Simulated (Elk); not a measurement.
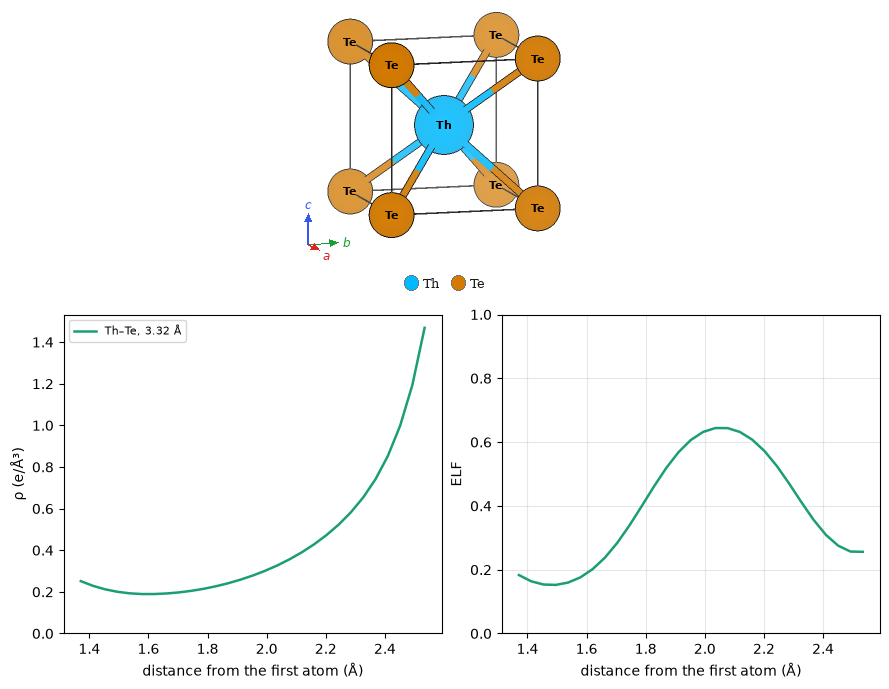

*ThTe. Total electron density and ELF along straight lines between neighbouring atoms. The curves leave out the atomic cores. The structure is drawn too.*

Space group Pm-3m.

Level of theory: Elk Kohn-Sham DFT of a periodic cell, PBE, APW+lo converged (Elk).

```
Th Te
1.0
     3.83800    0.00000    0.00000
     0.00000    3.83800    0.00000
     0.00000    0.00000    3.83800
Th Te
1 1
Direct
  0.50000 0.50000 0.50000
  0.00000 0.00000 0.00000
```

Question: What can be read from the curves?

Answer: Th–Te (3.32 Å): ρ is about 0.19 e/Å³ halfway; the ELF peaks at about 0.65 in the valence shell of Te, 1.3 Å from its nucleus, and drops to about 0.15 between the two atoms.

Run time: the PBE single point behind this (2 atoms in its input) took 54 s of wall time on 4 threads of Arm Neoverse N1. Launch command: `OMP_NUM_THREADS=4 elk`. The host was shared with other jobs.
